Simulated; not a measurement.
# AlNH₃ (quartet): one geometry, many settings at distance Al1–H4 along a hydrogen transfer = 1.475 Å

What do other methods and options give for AlNH₃ (quartet) at this geometry, and how long do they take?

The runs use an electronic-structure code, Gaussian basis; the settings change from run to run.

23 further runs of the same task are left out: 18 for a known fault of the program, 4 that didn't finish, 1 set aside as unsound or not needed.

## 1. The geometry

The geometry derives from fragments relaxed apart (PBE0/def2-TZVP) and kept rigid, so it is no stationary point. A hydrogen atom is moved between rigid fragments.

5 atoms, charge 0, spin multiplicity 4.

Atoms are counted from 1 here; the program's logs count them from 0.

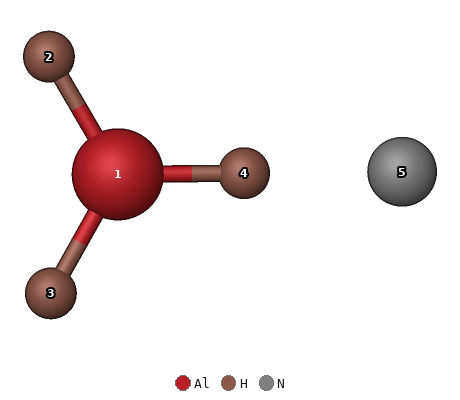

The geometry (aluminium red, hydrogen brown, nitrogen grey); atoms are numbered from 1 in the order of the file.

## 2. HF/cc-pVDZ

File in.yaml:

```yaml
crystal:
  periodic: [false, false, false]
  atoms:
    - {symbol: Al, position_ang: [-1.054359, 0.000000, 0.000000]}
    - {symbol: H, position_ang: [-1.847283, 1.373384, 0.000000]}
    - {symbol: H, position_ang: [-1.847283, -1.373384, 0.000000]}
    - {symbol: H, position_ang: [0.420641, 0.000000, 0.000000]}
    - {symbol: N, position_ang: [2.266641, 0.000000, 0.000000]}
basis:
  gaussian: {orbitals: cc-pVDZ}
magnetization: {spin_polarized: false, initial_magnetization: 3}
hamiltonian: {xc: hf}
scf: {lower_state_search: off}
output: {orbitals: {seedname: orbitals}}
```

The run is started by

```sh
dft run in.yaml --threads 1 --pin off --events-out ev --progress --plain --max-ram 2393MiB
```

Standard output:

```text
Functional definition: HF
  name "HF"
  cite "Fock, Z. Phys. 61, 126 (1930) doi:10.1007/BF01340294"
  parent pbe
  exchange = exact_x
  correlation = 0
these checks for a lower state are left out or cut short: stability, starts, cluster_reference, orbital_swaps, neighbouring_geometries, increment
444 factors; integrals over basis functions are off by at most 1.8e-3 eV
mean field evaluation 1: about -8106.9576 eV, gradient 1.2e1 eV
mean field evaluation 2: about -8106.9821 eV, gradient 1.2e1 eV
mean field evaluation 4: about -8108.8157 eV, gradient 2.0e0 eV
mean field evaluation 8: about -8108.8916 eV, gradient 2.8e-1 eV
mean field evaluation 16: about -8108.8926 eV, gradient 1.1e-6 eV
mean field -8108.89260516 eV, -297.9963068349 hartree, gradient 1.1e-6 eV, S^2 3.750000; 0 other end points of the search recorded, 0 dependent functions left out
reference -8108.89260516 eV, -297.9963068349 hartree; 13, 10 occupied and 34, 37 virtual orbitals, 444 factors
Total energy: -8108.89260516 eV, -297.9963068349 hartree
Checks for a lower state left out: stability, starts, cluster_reference, orbital_swaps, neighbouring_geometries, increment
```

Wall time 0.24 s (1 thread of Arm Neoverse V2, shared host).

## 3. MP2 on UHF/cc-pVDZ

in.yaml: that of step 2 with these lines changed.

```diff
@@ -10,5 +10,5 @@
   gaussian: {orbitals: cc-pVDZ}
-magnetization: {spin_polarized: false, initial_magnetization: 3}
-hamiltonian: {xc: hf}
+magnetization: {spin_polarized: true, initial_magnetization: 3}
+correlation: {method: mp2, electrons: all}
 scf: {lower_state_search: off}
-output: {orbitals: {seedname: orbitals}}
+output: {forces: true}
```

The command is unchanged.

Standard output:

```text
Functional definition: HF
  name "HF"
  cite "Fock, Z. Phys. 61, 126 (1930) doi:10.1007/BF01340294"
  parent pbe
  exchange = exact_x
  correlation = 0
these checks for a lower state are left out or cut short: starts, cluster_reference, orbital_swaps, neighbouring_geometries, increment
444 factors; integrals over basis functions are off by at most 1.8e-3 eV
mean field evaluation 1: about -8107.7590 eV, gradient 9.0e0 eV
mean field evaluation 2: about -8107.7891 eV, gradient 9.1e0 eV
mean field evaluation 4: about -8108.9664 eV, gradient 7.7e-1 eV
mean field evaluation 8: about -8108.9853 eV, gradient 1.5e-4 eV
mean field -8108.98527750 eV, -297.9997124805 hartree, gradient 6.0e-6 eV, S^2 3.756615; 0 other end points of the search recorded, 0 dependent functions left out
reference -8108.98527750 eV, -297.9997124805 hartree; 13, 10 occupied and 34, 37 virtual orbitals, 444 factors
second order -4.33636230 eV of doubles, -0.00000000 eV of singles
the calculation of the forces begins
mean field evaluation 16: about -8108.9853 eV, gradient 6.0e-6 eV
Total energy: -8113.32163980 eV, -298.1590708557 hartree
Atom 0 at    -1.054359     0.000000     0.000000 Å, force    -2.043671    -0.000000    -0.000000 eV/Å
Atom 1 at    -1.847283     1.373384     0.000000 Å, force    -0.054678     0.015762    -0.000000 eV/Å
Atom 2 at    -1.847283    -1.373384     0.000000 Å, force    -0.054678    -0.015762     0.000000 eV/Å
Atom 3 at     0.420641     0.000000     0.000000 Å, force     0.976471     0.000000    -0.000000 eV/Å
Atom 4 at     2.266641     0.000000     0.000000 Å, force     1.176557    -0.000000    -0.000000 eV/Å
Dipole moment:     0.031718    -0.000000    -0.000000 e Å
Checks for a lower state left out: starts, cluster_reference, orbital_swaps, neighbouring_geometries, increment
```

Wall time 0.69 s (1 thread of Arm Neoverse V2, shared host).

From the report: ⟨S²⟩ of the determinant 3.757 (pure quartet: 3.75).

## 4. HF/STO-3G

in.yaml: that of step 3 with these lines changed.

```diff
@@ -9,6 +9,5 @@
 basis:
-  gaussian: {orbitals: cc-pVDZ}
+  gaussian: {orbitals: STO-3G}
 magnetization: {spin_polarized: true, initial_magnetization: 3}
-correlation: {method: mp2, electrons: all}
-scf: {lower_state_search: off}
-output: {forces: true}
+hamiltonian: {xc: hf}
+output: {orbitals: {seedname: orbitals}}
```

Launched as before.

Standard output:

```text
Functional definition: HF
  name "HF"
  cite "Fock, Z. Phys. 61, 126 (1930) doi:10.1007/BF01340294"
  parent pbe
  exchange = exact_x
  correlation = 0
190 factors; integrals over basis functions are off by at most 3.2e-5 eV
mean field evaluation 1: about -8010.0980 eV, gradient 1.0e1 eV
mean field evaluation 2: about -8010.1302 eV, gradient 1.0e1 eV
mean field evaluation 4: about -8011.6093 eV, gradient 7.3e-1 eV
mean field evaluation 8: about -8011.6167 eV, gradient 2.3e-2 eV
mean field -8011.61671390 eV, -294.4214837670 hartree, gradient 6.7e-5 eV, S^2 3.751619; 0 other end points of the search recorded, 0 dependent functions left out
reference -8011.61671390 eV, -294.4214837670 hartree; 13, 10 occupied and 4, 7 virtual orbitals, 190 factors
Total energy: -8011.61671390 eV, -294.4214837670 hartree
```

Run time: 0.09 s. Hardware: 1 thread of Arm Neoverse V2, shared host.

From the report: ⟨S²⟩ of the determinant 3.752 (pure quartet: 3.75).

## 5. MP2 on ROHF/STO-3G

in.yaml: that of step 4 with these lines changed.

```diff
@@ -10,4 +10,5 @@
   gaussian: {orbitals: STO-3G}
-magnetization: {spin_polarized: true, initial_magnetization: 3}
-hamiltonian: {xc: hf}
-output: {orbitals: {seedname: orbitals}}
+magnetization: {spin_polarized: false, initial_magnetization: 3}
+correlation: {method: mp2, electrons: outside_noble_gas}
+scf: {lower_state_search: off}
+output: {forces: true}
```

Launched as before.

Standard output:

```text
Functional definition: HF
  name "HF"
  cite "Fock, Z. Phys. 61, 126 (1930) doi:10.1007/BF01340294"
  parent pbe
  exchange = exact_x
  correlation = 0
these checks for a lower state are left out or cut short: starts, cluster_reference, orbital_swaps, neighbouring_geometries, increment
190 factors; integrals over basis functions are off by at most 3.2e-5 eV
mean field evaluation 1: about -8009.5544 eV, gradient 1.4e1 eV
mean field evaluation 2: about -8009.5853 eV, gradient 1.4e1 eV
mean field evaluation 4: about -8011.5957 eV, gradient 1.0e0 eV
mean field evaluation 8: about -8011.6038 eV, gradient 1.3e-4 eV
mean field -8011.60376794 eV, -294.4210080116 hartree, gradient 2.1e-6 eV, S^2 3.750000; 0 other end points of the search recorded, 0 dependent functions left out
6 core orbitals not correlated: weight in the atoms' cores, before any rotation towards them, 0.999 or more for the frozen orbitals, at most 0.000 for the correlated occupied ones
reference -8011.60376794 eV, -294.4210080116 hartree; 7, 4 occupied and 4, 7 virtual orbitals, 190 factors
second order -0.95651204 eV of doubles, -0.00789125 eV of singles
the calculation of the forces begins
Total energy: -8012.56817122 eV, -294.4564491787 hartree
Atom 0 at    -1.054359     0.000000     0.000000 Å, force    -2.624672     0.000000    -0.000000 eV/Å
Atom 1 at    -1.847283     1.373384     0.000000 Å, force     0.947067    -1.726309    -0.000000 eV/Å
Atom 2 at    -1.847283    -1.373384     0.000000 Å, force     0.947067     1.726309     0.000000 eV/Å
Atom 3 at     0.420641     0.000000     0.000000 Å, force    -0.668200     0.000000     0.000000 eV/Å
Atom 4 at     2.266641     0.000000     0.000000 Å, force     1.398738    -0.000000     0.000000 eV/Å
Dipole moment:     0.030125    -0.000000     0.000000 e Å
Checks for a lower state left out: starts, cluster_reference, orbital_swaps, neighbouring_geometries, increment
```

It took 0.12 s on 1 thread of Arm Neoverse V2, shared host.

## 6. BCCD(T)/cc-pVDZ

in.yaml: that of step 5 with these lines changed.

```diff
@@ -9,6 +9,5 @@
 basis:
-  gaussian: {orbitals: STO-3G}
-magnetization: {spin_polarized: false, initial_magnetization: 3}
-correlation: {method: mp2, electrons: outside_noble_gas}
-scf: {lower_state_search: off}
-output: {forces: true}
+  gaussian: {orbitals: cc-pVDZ}
+magnetization: {spin_polarized: true, initial_magnetization: 3}
+hamiltonian: {xc: {name: PBE}}
+correlation: {method: bccd_t, electrons: outside_noble_gas}
```

Launched as before.

Standard output:

```text
Functional definition: PBE
  name "PBE"
  cite "Perdew, Burke & Ernzerhof, Phys. Rev. Lett. 77, 3865 (1996) doi:10.1103/PhysRevLett.77.3865"
  parent pbe
  parameter kappa = 0.804
  parameter beta = 0.06672455060314922
  exchange = pbe_x(kappa = kappa, mu = beta*pi^2/3)
  correlation = pbe_c(beta = beta)
444 factors; integrals over basis functions are off by at most 1.8e-3 eV
mean field evaluation 1: about -8122.8084 eV, gradient 1.1e1 eV
mean field evaluation 2: about -8122.8036 eV, gradient 1.1e1 eV
mean field evaluation 4: about -8123.8247 eV, gradient 1.6e0 eV
mean field evaluation 8: about -8123.8434 eV, gradient 8.6e-3 eV
mean field evaluation 16: about -8123.8434 eV, gradient 5.8e-6 eV
mean field -8123.84338336 eV, -298.5457377998 hartree, gradient 5.8e-6 eV, S^2 3.752511; 0 other end points of the search recorded, 0 dependent functions left out
6 core orbitals not correlated: weight in the atoms' cores, before any rotation towards them, 1.000 or more for the frozen orbitals, at most 0.000 for the correlated occupied ones
reference -8108.38117913 eV, -297.9775122749 hartree; 7, 4 occupied and 34, 37 virtual orbitals, 444 factors
second order -4.39794098 eV of doubles, -0.33477016 eV of singles
cycle   1  -5.50627921 eV  change   -7.7e-1 eV  update   5.6e-2
cycle   2  -5.72854659 eV  change   -2.2e-1 eV  update   2.1e-2
cycle   3  -5.75879994 eV  change   -3.0e-2 eV  update   7.0e-3
cycle   4  -5.75691916 eV  change    1.9e-3 eV  update   4.0e-3
cycle   5  -5.75602325 eV  change    9.0e-4 eV  update   1.3e-3
cycle   6  -5.75557113 eV  change    4.5e-4 eV  update   4.2e-4
cycle   7  -5.75547093 eV  change    1.0e-4 eV  update   1.7e-4
cycle   8  -5.75547113 eV  change   -2.0e-7 eV  update   6.6e-5
cycle   9  -5.75547178 eV  change   -6.5e-7 eV  update   3.0e-5
cycle  10  -5.75547029 eV  change    1.5e-6 eV  update   1.2e-5
perturbative correction -0.06086848 eV, -0.0022368754 hartree
Total energy: -8114.19751790 eV, -298.1912587824 hartree
```

It took 2 s on 1 thread of Arm Neoverse V2, shared host.

From the report: ⟨S²⟩ of the determinant 3.753 (pure quartet: 3.75); correlation -5.8163 eV; largest double amplitude 0.03.

## 7. BCCD(T) on ROHF/cc-pVDZ

in.yaml: that of step 6 with these lines changed.

```diff
@@ -10,4 +10,4 @@
   gaussian: {orbitals: cc-pVDZ}
-magnetization: {spin_polarized: true, initial_magnetization: 3}
-hamiltonian: {xc: {name: PBE}}
-correlation: {method: bccd_t, electrons: outside_noble_gas}
+magnetization: {spin_polarized: false, initial_magnetization: 3}
+correlation: {method: bccd_t, electrons: valence, diis_vectors: 2}
+scf: {lower_state_search: full}
```

Launched as before.

Standard output:

```text
Functional definition: HF
  name "HF"
  cite "Fock, Z. Phys. 61, 126 (1930) doi:10.1007/BF01340294"
  parent pbe
  exchange = exact_x
  correlation = 0
444 factors; integrals over basis functions are off by at most 1.8e-3 eV
mean field evaluation 1: about -8106.9576 eV, gradient 1.2e1 eV
mean field evaluation 2: about -8106.9821 eV, gradient 1.2e1 eV
mean field evaluation 4: about -8108.8157 eV, gradient 2.0e0 eV
mean field evaluation 8: about -8108.8916 eV, gradient 2.8e-1 eV
mean field evaluation 16: about -8106.9575 eV, gradient 1.2e1 eV
mean field evaluation 32: about -8081.5705 eV, gradient 2.9e1 eV
mean field evaluation 64: about -8108.8053 eV, gradient 1.4e0 eV
mean field evaluation 96: about -8099.1913 eV, gradient 3.4e-5 eV
mean field evaluation 128: about -8099.8385 eV, gradient 2.4e0 eV
mean field evaluation 160: about -8108.8926 eV, gradient 8.3e-7 eV
mean field evaluation 192: about -8108.8874 eV, gradient 6.6e-1 eV
mean field -8108.89260516 eV, -297.9963068349 hartree, gradient 1.1e-6 eV, S^2 3.750000; 9 other end points of the search recorded, 0 dependent functions left out
6 core orbitals not correlated: weight in the atoms' cores, before any rotation towards them, 1.000 or more for the frozen orbitals, at most 0.000 for the correlated occupied ones
reference -8108.89260516 eV, -297.9963068349 hartree; 7, 4 occupied and 34, 37 virtual orbitals, 444 factors
second order -4.16155989 eV of doubles, -0.05834138 eV of singles
cycle   1  -5.06454186 eV  change   -8.4e-1 eV  update   6.0e-2
cycle   2  -5.33001563 eV  change   -2.7e-1 eV  update   2.0e-2
cycle   3  -5.33438918 eV  change   -4.4e-3 eV  update   6.1e-3
cycle   4  -5.33246679 eV  change    1.9e-3 eV  update   2.4e-3
cycle   5  -5.33241679 eV  change    5.0e-5 eV  update   1.1e-3
cycle   6  -5.33218672 eV  change    2.3e-4 eV  update   5.1e-4
cycle   7  -5.33186557 eV  change    3.2e-4 eV  update   2.7e-4
cycle   8  -5.33182298 eV  change    4.3e-5 eV  update   1.0e-4
cycle   9  -5.33180487 eV  change    1.8e-5 eV  update   5.7e-5
cycle  10  -5.33179976 eV  change    5.1e-6 eV  update   2.9e-5
cycle  11  -5.33180095 eV  change   -1.2e-6 eV  update   1.4e-5
cycle  12  -5.33180225 eV  change   -1.3e-6 eV  update   8.9e-6
perturbative correction -0.06073347 eV, -0.0022319140 hartree
Total energy: -8114.28514089 eV, -298.1944788677 hartree
```

It took 2.3 s on 1 thread of Arm Neoverse V2, shared host.

From the report: correlation -5.3925 eV; largest double amplitude 0.03.

## 8. NEVPT2(5,6)/cc-pVDZ

in.yaml: that of step 7 with these lines changed.

```diff
@@ -11,3 +11,2 @@
 magnetization: {spin_polarized: false, initial_magnetization: 3}
-correlation: {method: bccd_t, electrons: valence, diis_vectors: 2}
-scf: {lower_state_search: full}
+correlation: {method: sc_nevpt2, electrons: outside_noble_gas, active_space: {window: {electrons: 5, orbitals: 6}}}
```

Launched as before.

Standard output:

```text
Functional definition: HF
  name "HF"
  cite "Fock, Z. Phys. 61, 126 (1930) doi:10.1007/BF01340294"
  parent pbe
  exchange = exact_x
  correlation = 0
444 factors; integrals over basis functions are off by at most 1.8e-3 eV
mean field evaluation 1: about -8106.9576 eV, gradient 1.2e1 eV
mean field evaluation 2: about -8106.9821 eV, gradient 1.2e1 eV
mean field evaluation 4: about -8108.8157 eV, gradient 2.0e0 eV
mean field evaluation 8: about -8108.8916 eV, gradient 2.8e-1 eV
mean field evaluation 16: about -8108.8926 eV, gradient 1.1e-6 eV
mean field -8108.89260516 eV, -297.9963068349 hartree, gradient 1.1e-6 eV, S^2 3.750000; 0 other end points of the search recorded, 0 dependent functions left out
reference -8108.89260516 eV, -297.9963068349 hartree; 13, 10 occupied and 34, 37 virtual orbitals, 444 factors
state -8109.41127910 eV, -298.0153677505 hartree
state -8109.41127910 eV, -298.0153677505 hartree; corrected -8113.16500114 eV, -298.1533144913 hartree
Total energy: -8113.16500114 eV, -298.1533144913 hartree
```

Wall time 2.6 s (1 thread of Arm Neoverse V2, shared host).

From the report: 46 determinants; active occupations 1.97, 1.00, 1.00, 1.00, 0.02, 0.01.

## 9. The runs in one table

Where basis and cores are those of an earlier UCCSDT(Q)/cc-pVDZ run (-8114.3051 eV), and the state is the same kind, the miss against it is given.

```tsv
level	correlated	functions	energy (eV)	from UCCSDT(Q) (meV)	time
HF/cc-pVDZ		47	-8108.8926	5412.5	0.24 s
MP2 on UHF/cc-pVDZ	all	47	-8113.3216		0.69 s
HF/STO-3G		17	-8011.6167		0.09 s
MP2 on ROHF/STO-3G	outside noble gas	17	-8012.5682		0.12 s
BCCD(T)/cc-pVDZ (on PBE orbitals)	outside noble gas	47	-8114.1975	107.6	2 s
BCCD(T) on ROHF/cc-pVDZ	valence	47	-8114.2851	19.9	2.3 s
NEVPT2(5,6)/cc-pVDZ	outside noble gas	47	-8113.1650	1140.1	2.6 s
```

## 10. Summary of results

| quantity | value |
| --- | --- |
| runs | 7 |
| quickest | HF/STO-3G, 0.09 s |
| slowest | NEVPT2(5,6)/cc-pVDZ, 2.6 s |

Total energies in different bases, with other cores or another treatment of relativity can't be set against each other. NEVPT2(5,6)/cc-pVDZ took 29 times as long as HF/STO-3G; the jobs differ in more than the method. Among the correlated runs with a miss given, it spans +20 to +1140 meV. Hartree-Fock, CASSCF and CASCI lack dynamic correlation by design. Cores frozen from Kohn-Sham orbitals shift the total energy.
